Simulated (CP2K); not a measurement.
# C2H3F (SMILES C=CF): SVWN5/def2-TZVP

What is the vertical singlet–triplet gap of C2H3F at SVWN5/def2-TZVP? 

Program for the calculation: CP2K 2026.2.

2 further runs of the same task are left out: 2 set aside as unsound or not needed.

**What was measured.**

NIST CCCBDB quotes, for the gas: dipole moment 1.43 D.

The results are compared with them further down.

## Step 1: Starting point

C2H3F has 6 atoms, charge 0, and is taken as a singlet. As SMILES, `C=CF`. Geometry: relaxed at PBE0-D4/def2-TZVP.

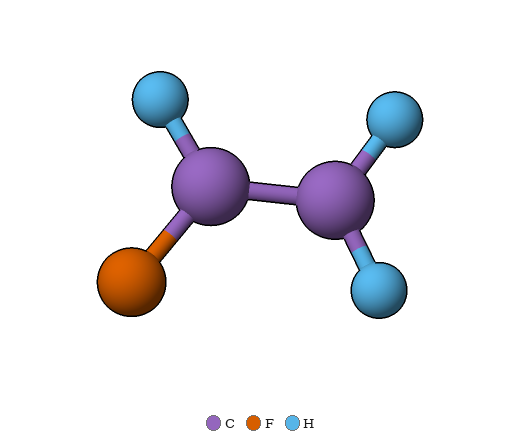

Viewed from a chosen angle; carbon purple, fluorine orange, hydrogen blue.

## Step 2: The energy at SVWN5/def2-TZVP

run.inp

```
&GLOBAL
 PROJECT run
 RUN_TYPE ENERGY
 PRINT_LEVEL MEDIUM
&END GLOBAL
&FORCE_EVAL
 METHOD QS
 &DFT
  BASIS_SET_FILE_NAME ./def2_tzvp.basis
  POTENTIAL_FILE_NAME POTENTIAL
  &QS
   METHOD GAPW
   EPS_DEFAULT 1.0E-10
  &END QS
  &MGRID
   CUTOFF 280
   REL_CUTOFF 50
   NGRIDS 4
  &END MGRID
  &POISSON
   PERIODIC NONE
   POISSON_SOLVER MULTIPOLE
  &END POISSON
  &SCF
   SCF_GUESS ATOMIC
   EPS_SCF 1.0E-07
   MAX_SCF 150
   ADDED_MOS 5
   &DIAGONALIZATION
    ALGORITHM STANDARD
   &END DIAGONALIZATION
   &MIXING
    METHOD BROYDEN_MIXING
    ALPHA 0.2
    NBUFFER 8
   &END MIXING
  &END SCF
  &XC
   &XC_FUNCTIONAL
    &LDA_X
    &END LDA_X
    &LDA_C_VWN
    &END LDA_C_VWN
   &END XC_FUNCTIONAL
  &END XC
  &PRINT
   &MOMENTS
    PERIODIC F
    REFERENCE COM
    MAX_MOMENT 1
   &END MOMENTS
   &MO ON
    ENERGIES T
    OCCUPATION_NUMBERS T
    NDIGITS 6
    &EACH
     QS_SCF 0
    &END EACH
    ADD_LAST NUMERIC
   &END MO
   &LOWDIN ON
   &END LOWDIN
   &HIRSHFELD OFF
   &END HIRSHFELD
  &END PRINT
 &END DFT
 &SUBSYS
  &CELL
   ABC 9.1 9.2 8.6
   PERIODIC NONE
  &END CELL
  &COORD
   C     -0.536200     0.076400    -0.442800
   C      0.490000    -0.016300     0.376600
   F      0.966200    -1.192400     0.795500
   H     -1.043900    -0.803300    -0.816600
   H     -0.880200     1.054100    -0.749700
   H      1.046100     0.817400     0.790700
  &END COORD
  &TOPOLOGY
   &CENTER_COORDINATES
   &END CENTER_COORDINATES
  &END TOPOLOGY
  &KIND C
   BASIS_SET def2-TZVP
   POTENTIAL ALL
   LEBEDEV_GRID 194
   RADIAL_GRID 100
  &END KIND
  &KIND F
   BASIS_SET def2-TZVP
   POTENTIAL ALL
   LEBEDEV_GRID 194
   RADIAL_GRID 100
  &END KIND
  &KIND H
   BASIS_SET def2-TZVP
   POTENTIAL ALL
   LEBEDEV_GRID 194
   RADIAL_GRID 100
  &END KIND
 &END SUBSYS
&END FORCE_EVAL
```

The run is started by

```
$ OMP_NUM_THREADS=1 cp2k.psmp run.inp > run.out
```

What it wrote:

```text
CP2K| version string:                                       CP2K version 2026.2
[...]
 GLOBAL| Method name                                                        CP2K
[...]
 GLOBAL| Run type                                                         ENERGY
[...]
 DFT| Spin restricted Kohn-Sham (RKS) calculation                            RKS
 DFT| Multiplicity                                                             1
[...]
 DFT| Charge                                                                   0
[...]
 FUNCTIONAL| LDA_X:
[...]
 FUNCTIONAL| LDA_C_VWN:
[...]
 QS| Method:                                                                GAPW
[...]
 QS| Density cutoff [a.u.]:                                                140.0
[...]
 QS| Relative density cutoff [a.u.]:                                        25.0
[...]
                             - Atoms:                                          6
[...]
                             - Spherical basis functions:                    111
[...]
 Number of electrons:                                                         24
[...]
     1 NoMix/Diag. 0.20E+00    0.4     0.29543421      -176.8851866715 -1.77E+02
[...]
    66 Broy./Diag. 0.20E+00    0.5     0.00000009      -176.5337495608  1.53E-06
  *** SCF run converged in    66 steps ***
[...]
  Overlap energy of the core charge distribution:               0.00000984800032
  Self energy of the core charge distribution:               -167.02030479950878
  Core Hamiltonian energy:                                    -17.82180312820013
  Hartree energy:                                              46.54116575266892
  Exchange-correlation energy:                                 -8.28103375512952
[...]
                     Mulliken Population Analysis
 #  Atom  Element  Kind  Atomic population                           Net charge
       1     C        1          6.353753                             -0.353753
       2     C        1          5.954945                              0.045055
       3     F        2          9.143824                             -0.143824
       4     H        3          0.837783                              0.162217
       5     H        3          0.842596                              0.157404
       6     H        3          0.867099                              0.132901
 # Total charge                             24.000000                 -0.000000
[...]
  Dipole moment [Debye]
    X= -0.3747319E+00 Y=  0.1172151E+01 Z= -0.3383069E+00  Total=      1.2762500
 ENERGY| Total FORCE_EVAL ( QS ) energy [hartree]           -176.533749560798299
[...]
```

Wall time 33 s (1 thread of Arm Neoverse V2, shared host); peak memory 0.69 GiB.

## Step 3: The triplet

gas.inp

```
&GLOBAL
  PROJECT gas
  RUN_TYPE ENERGY
  PRINT_LEVEL MEDIUM
&END GLOBAL

&FORCE_EVAL
  METHOD Quickstep
  &DFT
    BASIS_SET_FILE_NAME ./def2_tzvp.basis
    POTENTIAL_FILE_NAME POTENTIAL
    MULTIPLICITY 3
    LSD T
    &QS
      METHOD GAPW
      EPS_DEFAULT 1.0E-10
    &END QS
    # plane-wave cutoff in Ry
    &MGRID
      CUTOFF 280
      REL_CUTOFF 50
      NGRIDS 4
    &END MGRID
    &POISSON
      PERIODIC NONE
      POISSON_SOLVER MULTIPOLE
    &END POISSON
    &SCF
      SCF_GUESS ATOMIC
      EPS_SCF 1.0E-06
      MAX_SCF 30
      &OT
        MINIMIZER CG
        PRECONDITIONER FULL_SINGLE_INVERSE
      &END OT
      &OUTER_SCF
        EPS_SCF 1.0E-06
        MAX_SCF 8
      &END OUTER_SCF
    &END SCF
    # functional
    &XC
      &XC_FUNCTIONAL
        &LDA_X
        &END LDA_X
        &LDA_C_VWN
        &END LDA_C_VWN
      &END XC_FUNCTIONAL
    &END XC
    # extra output
    &PRINT
      &MOMENTS
        PERIODIC F
        REFERENCE COM
        MAX_MOMENT 1
      &END MOMENTS
      &MO_CUBES
        NLUMO 5
        NHOMO -1
        WRITE_CUBE F
      &END MO_CUBES
      &LOWDIN ON
      &END LOWDIN
      &HIRSHFELD OFF
      &END HIRSHFELD
      &MO_MOLDEN ON
        NDIGITS 8
        NLUMO 5
      &END MO_MOLDEN
    &END PRINT
  &END DFT
  &SUBSYS
    # box in angstrom
    &CELL
      ABC 9.1 9.2 8.6
      PERIODIC NONE
    &END CELL
    &COORD
      C     -0.536200     0.076400    -0.442800
      C      0.490000    -0.016300     0.376600
      F      0.966200    -1.192400     0.795500
      H     -1.043900    -0.803300    -0.816600
      H     -0.880200     1.054100    -0.749700
      H      1.046100     0.817400     0.790700
    &END COORD
    &TOPOLOGY
      &CENTER_COORDINATES
      &END CENTER_COORDINATES
    &END TOPOLOGY
    &KIND C
      BASIS_SET def2-TZVP
      POTENTIAL ALL
      LEBEDEV_GRID 194
      RADIAL_GRID 100
    &END KIND
    &KIND F
      BASIS_SET def2-TZVP
      POTENTIAL ALL
      LEBEDEV_GRID 194
      RADIAL_GRID 100
    &END KIND
    &KIND H
      BASIS_SET def2-TZVP
      POTENTIAL ALL
      LEBEDEV_GRID 194
      RADIAL_GRID 100
    &END KIND
  &END SUBSYS
&END FORCE_EVAL
```

The run is started by

```
$ OMP_NUM_THREADS=1 cp2k.psmp gas.inp > gas.out
```

What it wrote:

```text
CP2K| version string:                                       CP2K version 2026.2
[...]
 GLOBAL| Method name                                                        CP2K
[...]
 GLOBAL| Run type                                                         ENERGY
[...]
 DFT| Spin unrestricted (spin-polarized) Kohn-Sham calculation               UKS
 DFT| Multiplicity                                                             3
[...]
 DFT| Charge                                                                   0
[...]
 FUNCTIONAL| LDA_X:
[...]
 FUNCTIONAL| LDA_C_VWN:
[...]
 QS| Method:                                                                GAPW
[...]
 QS| Density cutoff [a.u.]:                                                140.0
[...]
 QS| Relative density cutoff [a.u.]:                                        25.0
[...]
                             - Atoms:                                          6
[...]
                             - Spherical basis functions:                    111
[...]
 Number of electrons:                                                         13
[...]
     1 OT CG       0.80E-01    0.7     0.24062223      -171.0392791341 -1.71E+02
[...]
    26 OT CG       0.10E-01    0.7     0.00000084      -176.3540438277 -1.55E-11
  *** SCF run converged in    26 steps ***
[...]
  Overlap energy of the core charge distribution:               0.00000984800032
  Self energy of the core charge distribution:               -167.02030479950878
  Core Hamiltonian energy:                                    -17.57182898505866
  Hartree energy:                                              46.46584810943593
  Exchange-correlation energy:                                 -8.30496896637544
[...]
                     Mulliken Population Analysis
 #  Atom  Element  Kind  Atomic population (alpha,beta) Net charge  Spin moment
       1     C        1         3.715849     2.635803    -0.351652     1.080046
       2     C        1         3.466497     2.556511    -0.023008     0.909986
       3     F        2         4.615222     4.487514    -0.102735     0.127708
       4     H        3         0.393846     0.431940     0.174214    -0.038093
       5     H        3         0.396446     0.434120     0.169434    -0.037674
       6     H        3         0.412140     0.454113     0.133747    -0.041973
 # Total charge and spin       13.000000    11.000000    -0.000000     2.000000
[...]
  Dipole moment [Debye]
    X= -0.4555009E+00 Y=  0.9276532E+00 Z= -0.3945465E+00  Total=      1.1062045
[...]
 HOMO - LUMO gap [eV] :    2.866453
 ENERGY| Total FORCE_EVAL ( QS ) energy [hartree]           -176.354043827689054
[...]
```

Run time: 2.3 min. Hardware: 1 thread of Arm Neoverse V2, shared host; peak memory 0.46 GiB.

## Step 4: Results

Level: SVWN5/def2-TZVP.

| quantity | value |
| --- | --- |
| singlet: total energy | -176.53375 Eh |
| singlet: dipole moment | 1.28 D |
| singlet: HOMO energy | -6.68 eV |
| singlet: LUMO energy | -1.02 eV |
| singlet: HOMO–LUMO gap | 5.66 eV |
| triplet: total energy | -176.35404 Eh |
| triplet: dipole moment | 1.11 D |
| triplet: HOMO energy (highest over α and β) | -1.94 eV |
| triplet: ⟨S²⟩ | 2.004 |
| vertical energy of the triplet above the singlet | 4.890 eV |

In words: At this shape the triplet lies 4.89 eV (113 kcal/mol) above the singlet. At SVWN5/def2-TZVP: The measured dipole moment is 1.43 D (NIST CCCBDB); the computed value is 0.15 D (11 %) too low.
